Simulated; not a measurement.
**Hf3Al4C6: single points about a listed cell**

How do energy, forces, pressure and gap of Hf3Al4C6 change under further strains and shifts? Each case is one self-consistent run.

Program: an electronic-structure code. Level of theory: DFT PBE, scalar-relativistic, plane waves, PAW. These are calculated values, not measurements.

## Step 1: The system as given

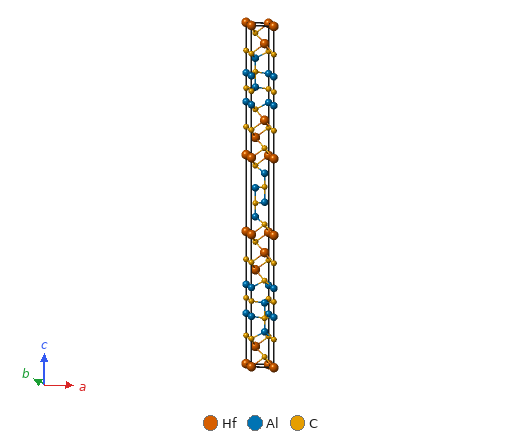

The starting structure, seen slightly off an axis (hafnium orange, aluminium blue, carbon amber). Atoms on the faces are drawn again on the opposite ones. The cell drawn here is the conventional one.

As a file:

```
Hf Al C
1.0
     1.66436    0.96092   16.30324
    -1.66436    0.96092   16.30324
     0.00000   -1.92183   16.30324
Hf Al C
3 4 6
Direct
  0.61243 0.61243 0.61243
  0.38757 0.38757 0.38757
  0.00000 0.00000 0.00000
  0.23229 0.23229 0.23229
  0.85240 0.85240 0.85240
  0.76771 0.76771 0.76771
  0.14760 0.14760 0.14760
  0.30592 0.30592 0.30592
  0.19243 0.19243 0.19243
  0.08242 0.08242 0.08242
  0.69408 0.69408 0.69408
  0.91758 0.91758 0.91758
  0.80757 0.80757 0.80757
```

The structure comes from the Materials Project (structure only).

## Step 2: The listed cell as it stands

Contents of input.yaml:

```yaml
crystal:
  lattice:
    - [1.664356244, 0.9609165255, 16.3032380955]
    - [-1.664356244, 0.9609165255, 16.3032380955]
    - [0.0, -1.9218330511, 16.3032380955]
  atoms:
    - { symbol: Hf, position: [0.612429, 0.612429, 0.612429] }
    - { symbol: Hf, position: [0.387571, 0.387571, 0.387571] }
    - { symbol: Hf, position: [0.0, 0.0, 0.0] }
    - { symbol: Al, position: [0.232289, 0.232289, 0.232289] }
    - { symbol: Al, position: [0.852405, 0.852405, 0.852405] }
    - { symbol: Al, position: [0.767711, 0.767711, 0.767711] }
    - { symbol: Al, position: [0.147595, 0.147595, 0.147595] }
    - { symbol: C, position: [0.305923, 0.305923, 0.305923] }
    - { symbol: C, position: [0.192433, 0.192433, 0.192433] }
    - { symbol: C, position: [0.082419, 0.082419, 0.082419] }
    - { symbol: C, position: [0.694077, 0.694077, 0.694077] }
    - { symbol: C, position: [0.917581, 0.917581, 0.917581] }
    - { symbol: C, position: [0.807567, 0.807567, 0.807567] }
basis:
  ecutwfc: 420
kpoints:
  mp_grid: { grid: [12, 12, 12] }
hamiltonian:
  xc: pbe
scf:
  occupations: { method: gaussian, width: 0.1 }
output:
  forces: true
  stress: true
  eigenvalues: true
  populations: true
```

Run with:

```bash
$ dft run input.yaml --threads 2 --pin off --max-ram 3584MiB --backend cpu --events-out ev --progress --plain --runs-dir out
```

The program printed, cut to the lines that bear on the results:

```text
Warning: RAYON_NUM_THREADS=2 ignored (pool sized by the plan → 2); use --threads N
[...]
Pseudopotentials: kind: paw
Pseudopotential: Hf, paw, valence charge 26, recommended cutoff 420 eV (normal), Hf.paw
Pseudopotential: Al, paw, valence charge 3, recommended cutoff 420 eV (normal), Al.paw
Pseudopotential: C, paw, valence charge 4, recommended cutoff 420 eV (normal), C.paw
Functional definition: PBE
[...]
Crystal: 13 atoms, lattice volume = 156.443 Å³
Basis set: ecut = 420 eV, 3103 PW (Γ), FFT grids on a1−a3, a2−a3, a3, exchange–correlation on 48×48×240 points (8 copies of the dense FFT grid, shifted against one another)
Bands: 70, of which v1, the nominal top of the filled ones, is band 57 counted from 1 (56 counted from 0)
Symmetry: 12 space group operations
Space group: R-3m (ITA 166), of the structure as read, at distance tolerance 5.4e-5 Å
k-points: 189 of 1728
[...]
SCF iter   1: F=—  HF=-50825.854487 eV  |F-HF|=—  |Δ(HF+E_count)|=         —  Δρ=2.88e-3  dr2=3.35e-1  ethr=1.77e-3  ⟨swp⟩=5.7  Hψ=49050  notcnv=0  defer=160
[...]
SCF iter  11: F=-50825.834462 eV  HF=-50825.834462 eV  |F-HF|=1.90e-8  |Δ(HF+E_count)|=   3.93e-8  Δρ=1.69e-6  dr2=1.90e-8  ethr=8.77e-11  ⟨swp⟩=4.9  Hψ=43883  notcnv=0
[...]
SCF converged after 11 iterations
Free energy (F): -50825.834462 eV
[...]
E sigma→0 (E₀):  -50825.830455 eV
Entropy (-TS):   -0.008014 eV (-0.616 meV/atom)
Fermi energy:    13.875401 eV
[...]
--- Forces (eV/Å), atoms counted from 1 ---
  atom   1  Hf     0.00000000     0.00000000    -0.08688613
  atom   2  Hf     0.00000000    -0.00000000     0.08688613
  atom   3  Hf    -0.00000000     0.00000000     0.00000000
  atom   4  Al     0.00000000     0.00000000    -0.01347335
  atom   5  Al     0.00000000     0.00000000    -0.01239948
  atom   6  Al     0.00000000    -0.00000000     0.01347335
  atom   7  Al     0.00000000    -0.00000000     0.01239948
  atom   8  C      0.00000000    -0.00000000     0.05918577
[...]
--- Stress (GPa, compression-positive) ---
       -0.285837       0.000000       0.000000
        0.000000      -0.285837      -0.000000
        0.000000      -0.000000       1.087532
  P = ⅓ Tr σ = 0.1720 GPa (1.720 kbar)
--- Band table (eV; the first three rows and the last of 189) ---
[...]
--- Löwdin populations: 13 sites ---
  site symbol       q [e]
     0     Hf     25.1771
     1     Hf     25.1771
     2     Hf     25.2238
     3     Al      2.1808
     4     Al      2.0497
     5     Al      2.1808
     6     Al      2.0497
     7      C      4.7362
     8      C      5.1779
     9      C      4.8957
    10      C      4.7362
    11      C      4.8957
    12      C      5.1779
  spilling = 0.002994 (of n_electrons = 114.000000)
```

Run time: 64 s. Hardware: 2 threads of AMD EPYC 7R43 (Zen 3), shared host; peak memory 1.5 GiB.

Per atom:

```
atom  Löwdin electrons
 Hf1             25.18
 Hf2             25.18
 Hf3             25.22
 Al4              2.18
 Al5              2.05
 Al6              2.18
 Al7              2.05
  C8              4.74
  C9              5.18
 C10              4.90
 C11              4.74
 C12              4.90
 C13              5.18
```

The Löwdin counts miss 0.34 of the 114 electrons, which the atomic orbitals do not span, so they are no charges.

## Step 3: Changing settings: pseudopotentials.kind nc, pseudopotentials.accuracy standard, hubbard.sites [{species: Hf, l: d, u_eff: 6.0}], hubbard.double_counting fll, occupations.width 0.2

Changes to input.yaml since step 2:

```diff
@@ -25,8 +25,9 @@
   xc: pbe
+  pseudopotentials: { kind: nc, accuracy: standard }
+  hubbard: { sites: [{ species: Hf, l: d, u_eff: 6.0 }], double_counting: fll }
 scf:
-  occupations: { method: gaussian, width: 0.1 }
+  occupations: { method: gaussian, width: 0.2 }
 output:
   forces: true
+  eigenvalues: true
   stress: true
-  eigenvalues: true
-  populations: true
```

Run with:

```bash
$ dft run input.yaml --threads 2 --pin off --max-ram 3584MiB --backend cpu --events-out ev --progress --plain --runs-dir out
```

The program printed, cut to the lines that bear on the results:

```text
Warning: basis.ecutwfc = 420 eV is below the records' recommended 1115.666836 eV, and the density's cutoff is lower with it unless basis.ecutrho_ratio is high enough to keep the records' density cutoff: compare with a run at a higher cutoff
Warning: RAYON_NUM_THREADS=2 ignored (pool sized by the plan → 2); use --threads N
[...]
Pseudopotentials: kind: nc
Pseudopotential: Hf, nc, valence charge 12, recommended cutoff 789.130201 eV (normal), Hf.nc.paw (PseudoDojo's, or run here from an input of PseudoDojo's; its table is named by hamiltonian.pseudopotentials.accuracy)
Pseudopotential: Al, nc, valence charge 3, recommended cutoff 544.227725 eV (normal), Al.nc.paw (PseudoDojo's, or run here from an input of PseudoDojo's; its table is named by hamiltonian.pseudopotentials.accuracy)
Pseudopotential: C, nc, valence charge 4, recommended cutoff 1115.666836 eV (normal), C.nc.paw (PseudoDojo's, or run here from an input of PseudoDojo's; its table is named by hamiltonian.pseudopotentials.accuracy)
[... 1 set-up line as earlier in the session ...]
[...]
SCF iter  11: F=-5818.469864 eV  HF=-5818.469864 eV  |F-HF|=6.08e-8  |Δ(HF+E_count)|=   4.23e-8  Δρ=4.59e-6  dr2=9.23e-8  ethr=1.39e-10  ⟨swp⟩=14.8  Hψ=66510  notcnv=0
[...]
SCF converged after 11 iterations
Free energy (F): -5818.469864 eV
[...]
E sigma→0 (E₀):  -5818.456298 eV
Entropy (-TS):   -0.027131 eV (-2.087 meV/atom)
Fermi energy:    12.225244 eV
[...]
--- Forces (eV/Å), atoms counted from 1 ---
  atom   1  Hf     0.00000000     0.00000000    -0.27599883
  atom   2  Hf     0.00000000    -0.00000000     0.27599883
  atom   3  Hf    -0.00000000     0.00000000     0.00000000
  atom   4  Al     0.00000000     0.00000000    -0.46878453
  atom   5  Al     0.00000000     0.00000000    -0.07730685
  atom   6  Al     0.00000000    -0.00000000     0.46878453
  atom   7  Al     0.00000000    -0.00000000     0.07730685
  atom   8  C      0.00000000    -0.00000000     0.12557187
[...]
--- Stress (GPa, compression-positive) ---
        6.875134       0.000000       0.000000
        0.000000       6.875134      -0.000000
        0.000000      -0.000000       9.173143
  P = ⅓ Tr σ = 7.6411 GPa (76.411 kbar)
--- Band table (eV; the first three rows and the last of 189) ---
[...]
Occupation matrices written to <dir>
```

It took 42 s on 2 threads of AMD EPYC 7R43 (Zen 3), shared host; peak memory 2.3 GiB.

```
    run     ending   energy change  pressure (GPa)  gap (eV)  force (eV/Å)  cycles  time
 step 2  converged               -             0.2      0.00          0.09      11  64 s
variant  converged  not comparable             7.6      0.00          0.47      11  42 s
```

After a change of potentials the difference of the totals has no physical meaning; the pressure goes from 0.2 to 7.6 GPa and the largest force goes from 0.09 to 0.47 eV/Å. The Hubbard U and smearing changed too. The cutoff is far under what these potentials recommend, so these values carry a basis error that can be large. Cost: 42 s against 64 s.

## Step 4: A change within the space group

The change: strain xx, yy, zz, yz, xz, xy = +0.8, +0.8, +3.8, +0.0, +0.0, +0.0 %; atoms moved by 0.10 Å root mean square, at most 0.15 Å.

Contents of input.yaml:

```yaml
crystal:
  lattice:
    - [1.6776544504, 0.9685942485, 16.9225981107]
    - [-1.6776544504, 0.9685942485, 16.9225981107]
    - [0.0, -1.9371884971, 16.9225981107]
  atoms:
    - { symbol: Hf, position: [0.6154850803, 0.6154850803, 0.6154850803] }
    - { symbol: Hf, position: [0.3845149197, 0.3845149197, 0.3845149197] }
    - { symbol: Hf, position: [0.0, 0.0, 0.0] }
    - { symbol: Al, position: [0.2320686436, 0.2320686436, 0.2320686436] }
    - { symbol: Al, position: [0.8497374431, 0.8497374431, 0.8497374431] }
    - { symbol: Al, position: [0.7679313564, 0.7679313564, 0.7679313564] }
    - { symbol: Al, position: [0.1502625569, 0.1502625569, 0.1502625569] }
    - { symbol: C, position: [0.3047884172, 0.3047884172, 0.3047884172] }
    - { symbol: C, position: [0.1898389583, 0.1898389583, 0.1898389583] }
    - { symbol: C, position: [0.0807905898, 0.0807905898, 0.0807905898] }
    - { symbol: C, position: [0.6952115828, 0.6952115828, 0.6952115828] }
    - { symbol: C, position: [0.9192094102, 0.9192094102, 0.9192094102] }
    - { symbol: C, position: [0.8101610417, 0.8101610417, 0.8101610417] }
basis:
  ecutwfc: 420
kpoints:
  mp_grid: { grid: [12, 12, 12] }
hamiltonian:
  xc: pbe
scf:
  occupations: { method: gaussian, width: 0.1 }
output:
  forces: true
  stress: true
  eigenvalues: true
  write_density: true
  write_potential: true
  elf: true
  volumetric_format: npy
```

Run with:

```bash
$ dft run input.yaml --threads 2 --pin off --max-ram 3584MiB --backend cpu --events-out ev --progress --plain --runs-dir out
```

The program printed:

```text
Warning: RAYON_NUM_THREADS=2 ignored (pool sized by the plan → 2); use --threads N
basis.fft_grid_basis auto: the FFT boxes are laid along the combinations [[1, -1, 0], [0, 1, 0], [0, -1, 1]] of the cell's own vectors, 3.355, 17.033 and 3.355 Å long. The dense box has 24×120×24 points. Along the cell's own vectors, as sized, it would have 120×120×120, 25.00 times as many. Of the 12 symmetry operations that the crystal satisfies within crystal.symmetry.tolerance (time reversal apart; of a slab, those that keep its plane) the dense box along the cell's own vectors carries 12, and the one as laid loses 8 of those. basis.fft_grid_basis: typed keeps the cell's own vectors: state it where this run's energies or levels are differenced outside the engine with another run's, or held beside a run that keeps those vectors. Those combinations have planes normal to reciprocal vector 3, as the cell's own vectors have. Each planar average written beside output.write_density, output.write_potential has a row for each plane of the box: 24. The volumetric files lie along those combinations, not along the cell's own vectors: a cube or XSF file states them, and fields.json those of NumPy files.
Engine: dft, x86_64-unknown-linux-gnu
[... 5 set-up lines as earlier in the session ...]
  parameter kappa = 0.804
  parameter beta = 0.06672455060314922
  exchange = pbe_x(kappa = kappa, mu = beta*pi^2/3)
  correlation = pbe_c(beta = beta)
Crystal: 13 atoms, lattice volume = 164.992 Å³
Basis set: ecut = 420 eV, 3279 PW (Γ), FFT grids on a1−a2, a2, −a2+a3, exchange–correlation on 48×240×48 points (8 copies of the dense FFT grid, shifted against one another)
Bands: 70, of which v1, the nominal top of the filled ones, is band 57 counted from 1 (56 counted from 0)
[... 1 set-up line as earlier in the session ...]
Space group: R-3m (ITA 166), of the structure as read, at distance tolerance 5.5e-5 Å
k-points: 189 of 1728
Non-local potential: Hf, projectors of the file, l = 0: 3, l = 1: 2, l = 2: 2, l = 3: 3
Non-local potential: Al, projectors of the file, l = 0: 2, l = 1: 2, l = 2: 1
Non-local potential: C, projectors of the file, l = 0: 2, l = 1: 2, l = 2: 1
PAW form: soft (Blöchl's): semilocal exchange-correlation on the pseudo side does not see the compensation charge
PAW one-centre angular grid: Hf, 590 points (default); XC on 64 Gauss nodes
PAW one-centre angular grid: Al, 110 points (default); XC on 64 Gauss nodes
PAW one-centre angular grid: C, 110 points (default); XC on 64 Gauss nodes
Initial density: superposition of atomic densities (neutral atoms: chi_scale 0, normalization atom), corrected by the library's trained network
Initial wavefunctions: pseudopotential atomic-orbital guess
Functional: x = pbe(κ = 0.804, μ = 0.2195149727645171), c = pbe(β = 0.06672455060314922)
SCF iter   1: F=—  HF=-50824.438736 eV  |F-HF|=—  |Δ(HF+E_count)|=         —  Δρ=3.82e-3  dr2=1.46e-1  ethr=1.77e-3  ⟨swp⟩=5.8  Hψ=49545  notcnv=0  defer=172
preconditioner: auto → Kerker (q_TF=auto, 2.565 Å⁻¹)  [metal: Δε(μ)=0.014 eV  Ē_g=11.668 eV  σ=0.100 eV  W_gap=0.08  n_scr=60 (ndim 8)  ℏωp=27.4 eV  f_vac=0.000  D(μ)=3.15/eV (n_scr^D=10)]
SCF iter   2: F=—  HF=-50824.433178 eV  |F-HF|=—  |Δ(HF+E_count)|=   5.56e-3  Δρ=1.54e-3  dr2=1.08e-2  ethr=1.28e-4  ⟨swp⟩=1.0  Hψ=15309  notcnv=0  defer=239
SCF iter   3: F=—  HF=-50824.432783 eV  |F-HF|=—  |Δ(HF+E_count)|=   3.95e-4  Δρ=8.56e-4  dr2=2.39e-3  ethr=9.51e-6  ⟨swp⟩=1.0  Hψ=11856  notcnv=0  defer=239
SCF iter   4: F=—  HF=-50824.432558 eV  |F-HF|=—  |Δ(HF+E_count)|=   2.25e-4  Δρ=2.04e-4  dr2=1.39e-4  ethr=2.09e-6  ⟨swp⟩=2.0  Hψ=20337  notcnv=0  defer=239
SCF iter   5: F=—  HF=-50824.432481 eV  |F-HF|=—  |Δ(HF+E_count)|=   7.73e-5  Δρ=1.25e-4  dr2=6.86e-5  ethr=1.22e-7  ⟨swp⟩=2.6  Hψ=21990  notcnv=0  defer=239
SCF iter   6: F=—  HF=-50824.432637 eV  |F-HF|=—  |Δ(HF+E_count)|=   1.56e-4  Δρ=3.46e-5  dr2=1.15e-5  ethr=6.02e-8  ⟨swp⟩=2.0  Hψ=20273  notcnv=0  defer=239
SCF iter   7: F=—  HF=-50824.432637 eV  |F-HF|=—  |Δ(HF+E_count)|=   2.26e-7  Δρ=1.16e-5  dr2=7.24e-7  ethr=1.01e-8  ⟨swp⟩=1.2  Hψ=11978  notcnv=0  defer=239
SCF iter   8: F=-50824.432637 eV  HF=-50824.432637 eV  |F-HF|=8.92e-8  |Δ(HF+E_count)|=   1.30e-9  Δρ=3.82e-6  dr2=9.02e-8  ethr=8.77e-11  ⟨swp⟩=14.1  Hψ=102452  notcnv=0
SCF 1 converged in 8 iterations: F = -50824.432637 eV  dr2 = 9.02e-8
SCF converged after 8 iterations
Free energy (F): -50824.432637 eV
Harris-Foulkes:  -50824.432637 eV  (|F-HF|=8.92e-8)
Internal energy: -50824.415164 eV  (E = F + TS)
E sigma→0 (E₀):  -50824.423901 eV
Entropy (-TS):   -0.017473 eV (-1.344 meV/atom)
Fermi energy:    12.879791 eV
--- Per-component energies (eV) ---
  E_band       = -139.720696
  E_kinetic    = 1888.433518
  E_local      = -53010.629646  (includes V_loc(G=0)·N_el)
  E_nonlocal   = -3533.047552
  E_hartree    = 25785.108402
  E_xc         = -1349.143914
  E_vxc        = -1274.409351  (∫ρ·V_xc dr)
  E_paw        = -23244.355184  (= ΣΔE_a)
  E_vpaw       = 4219.773332  (= ΣTr[D̂ρ^β])
  E_aug_tail   = 0.000024  (compensation charges beyond the density's cutoff)
  E_ewald      = 2639.219187
  E_smearing   = -0.017473  (= −TS)
  E_closure    = -0.000000  (closes the sum)
  Σ components = -50824.432637   (vs F -50824.432637, Δ=0.00e0)
--- Forces (eV/Å), atoms counted from 1 ---
  atom   1  Hf     0.00000000     0.00000000    -2.72371935
  atom   2  Hf     0.00000000    -0.00000000     2.72371935
  atom   3  Hf     0.00000000    -0.00000000     0.00000000
  atom   4  Al     0.00000000    -0.00000000     0.48540667
  atom   5  Al     0.00000000    -0.00000000     1.59926518
  atom   6  Al     0.00000000     0.00000000    -0.48540667
  atom   7  Al     0.00000000     0.00000000    -1.59926518
  atom   8  C      0.00000000    -0.00000000     1.94236327
  atom   9  C      0.00000000    -0.00000000     2.45119826
  atom  10  C      0.00000000    -0.00000000     0.77343393
  atom  11  C      0.00000000     0.00000000    -1.94236327
  atom  12  C      0.00000000     0.00000000    -0.77343393
  atom  13  C      0.00000000     0.00000000    -2.45119826
  max |Σ_I F_I| component: 8.88e-16 eV/Å
--- Stress (GPa, compression-positive) ---
       -3.998715       0.000000       0.000000
        0.000000      -3.998715       0.000000
        0.000000       0.000000      -9.520380
  P = ⅓ Tr σ = -5.8393 GPa (-58.393 kbar)
--- Band table (eV; the first three rows and the last of 189) ---
  k-point 0: bands = ["-48.6447", "-48.4508", "-48.4493", "-17.5794", "-17.2478", "-17.1570", "-17.1570", "-17.0508", "-16.9685", "-16.9685", "-16.9629", "-16.9629", "-0.2617", "0.7961", "1.0898", "1.3589", "1.3868", "1.4013", "1.4013", "1.4195", "1.4195", "1.4377", "1.5204", "1.5215", "1.5889", "1.5910", "1.6056", "1.6056", "1.6101", "1.6101", "1.6237", "1.6237", "1.6265", "1.6265", "1.6576", "1.6576", "2.2846", "2.3544", "3.4518", "6.6123", "7.8302", "8.4980", "10.0113", "10.0113", "10.6217", "10.8301", "10.8301", "11.2463", "11.9588", "11.9588", "12.8243", "12.8243", "12.9836", "12.9836", "13.0294", "13.5249", "13.5249", "14.3026", "14.3026", "14.3883", "15.6835", "15.6835", "16.1681", "16.6312", "16.7345", "16.7345", "17.1509", "17.2770", "17.2770", "17.8616"]
  k-point 1: bands = ["-48.6433", "-48.4494", "-48.4480", "-17.5693", "-17.2622", "-17.1654", "-17.1645", "-17.0600", "-16.9929", "-16.9873", "-16.9750", "-16.9681", "-0.1678", "0.9172", "1.1815", "1.3722", "1.3911", "1.4024", "1.4029", "1.4187", "1.4192", "1.4348", "1.5259", "1.5332", "1.5906", "1.5925", "1.6074", "1.6084", "1.6116", "1.6125", "1.6223", "1.6234", "1.6251", "1.6260", "1.6545", "1.6545", "2.3468", "2.4265", "3.4483", "6.7416", "7.9135", "8.4408", "10.0312", "10.0732", "10.3488", "10.5366", "10.8577", "11.5366", "11.5901", "11.8209", "12.2963", "12.5881", "12.7050", "12.7904", "12.9347", "13.0654", "13.1730", "14.0843", "14.5937", "14.6769", "15.6335", "15.9390", "16.2473", "16.8273", "16.8345", "17.0216", "17.0859", "17.3823", "17.4926", "18.1904"]
  k-point 2: bands = ["-48.6395", "-48.4457", "-48.4445", "-17.5421", "-17.3198", "-17.1849", "-17.1720", "-17.1007", "-17.0696", "-17.0238", "-16.9929", "-16.9823", "0.1089", "1.2148", "1.3240", "1.3889", "1.4075", "1.4100", "1.4179", "1.4273", "1.4347", "1.5032", "1.5421", "1.5662", "1.5954", "1.5966", "1.6122", "1.6155", "1.6161", "1.6176", "1.6223", "1.6246", "1.6465", "1.6467", "1.6477", "1.6585", "2.5390", "2.6068", "3.4317", "7.0793", "8.1626", "8.3492", "9.6564", "9.8824", "10.2173", "10.3317", "10.7364", "10.9026", "11.3622", "11.4421", "11.5029", "11.7091", "12.1722", "12.3629", "12.6298", "12.6936", "12.9303", "13.5119", "15.0624", "15.1496", "15.3915", "16.0874", "16.4891", "16.9668", "16.9953", "17.4379", "17.7182", "17.7669", "18.0987", "18.3261"]
  k-point 188: bands = ["-48.6447", "-48.4508", "-48.4493", "-17.5794", "-17.2478", "-17.1570", "-17.1570", "-17.0508", "-16.9685", "-16.9685", "-16.9629", "-16.9629", "-0.2601", "0.7381", "1.2093", "1.3805", "1.4013", "1.4013", "1.4161", "1.4195", "1.4195", "1.4377", "1.4735", "1.5276", "1.5889", "1.5912", "1.6056", "1.6056", "1.6101", "1.6101", "1.6237", "1.6237", "1.6265", "1.6265", "1.6576", "1.6576", "1.9265", "2.7746", "3.2949", "7.0266", "7.0963", "9.4427", "9.5726", "10.0114", "10.0114", "10.8298", "10.8298", "11.9620", "11.9620", "12.2389", "12.3779", "12.7829", "12.7829", "13.0354", "13.0354", "13.5112", "13.5112", "14.3026", "14.3026", "14.4819", "15.6831", "15.6831", "16.1433", "16.7363", "16.7363", "16.7843", "17.2246", "17.2773", "17.2773", "17.5998"]
```

Run time: 67 s. Hardware: 2 threads of AMD EPYC 7R43 (Zen 3), shared host; peak memory 1.6 GiB.

Axes a, b and c in the maps are those of this run's conventional cell (a, b, c = 3.355, 3.355, 50.768 Å).

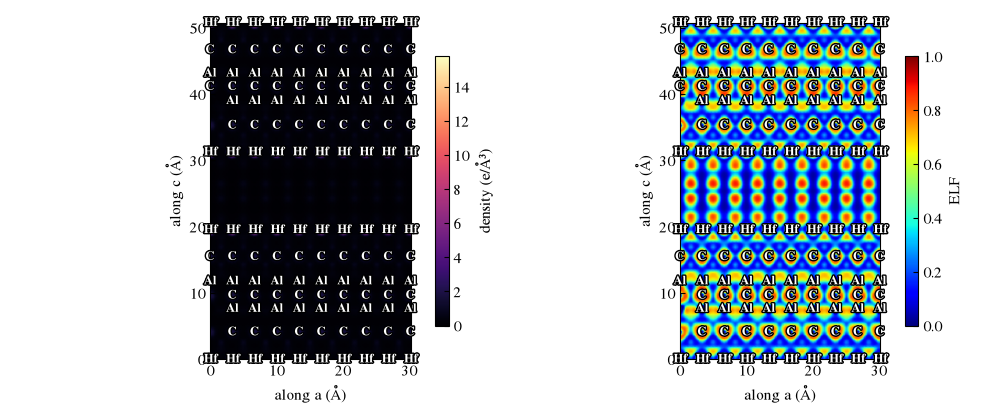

Density (left) and ELF (right) in a lattice plane of the grid's cell (edges 3.36 and 50.77 Å, at 0.000 of the third edge), which holds Hf and Al and C. Only atoms in the plane are labelled; the density scale stops at 15.78 e/Å³. Both are smooth fields of the valence electrons: close to the nuclei they are not physical.

Outside the cores ELF peaks at 0.89 on the C–Al line, 0.8 Å from C; 0.82 in the shell around C, 0.8 Å from C.

(Continued in part 2 of 2.)
